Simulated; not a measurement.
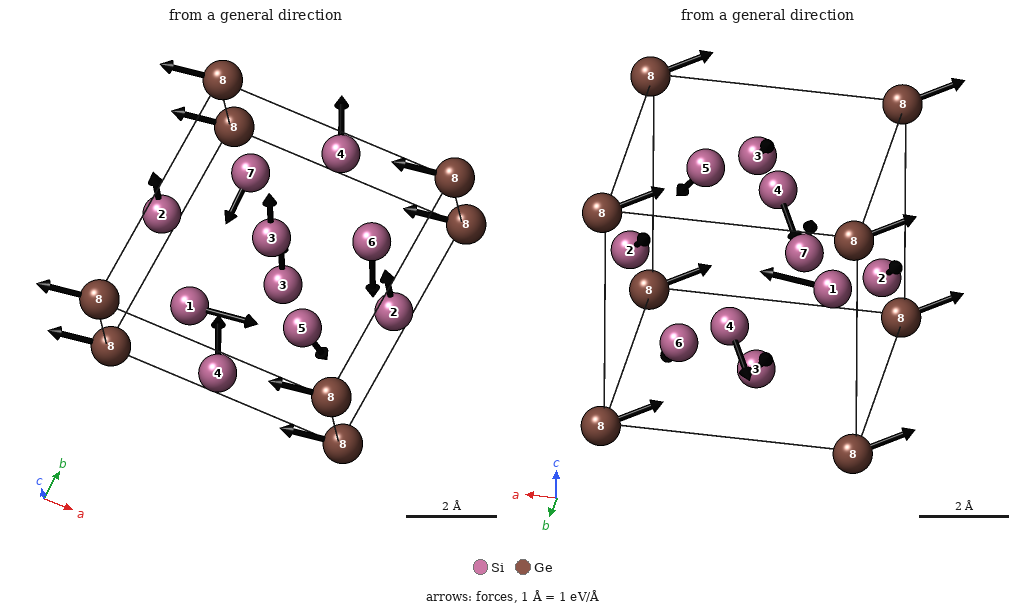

The image is a spheres-only drawing of a crystal, viewed from two general directions. Thin lines show the simulation cell, with boundary atoms drawn in all their periodic places. The arrows are the computed forces on the atoms.

System: Si$_{7}$Ge. All computed values are from the program, DFT r2SCAN, scalar-relativistic, plane waves, PAW. Settings: plane waves to 500 eV, a 6×6×6 k-point grid, Gaussian smearing of 0.05 eV, no spin polarisation.

Judging by the arrows, is the geometry relaxed?

No. The atoms still feel forces of up to about 1.3 eV/Å, far above a usual threshold of 0.01 to 0.03 eV/Å.

Mean force by element?

Mean magnitudes: about Si 0.98 eV/Å, Ge 1.1 eV/Å.

The cell started as a structure listed in the Materials Project. The cell was then strained or its atoms displaced on purpose. It was run through an electronic-structure code as a DFT input.

Run time: the r2SCAN single point behind this (8 atoms in its input) took 25 s (wall time) on 2 threads of Intel Xeon 6975P-C (Granite Rapids), with a peak memory of 1.1 GiB. The host was shared, and the program was a development build.
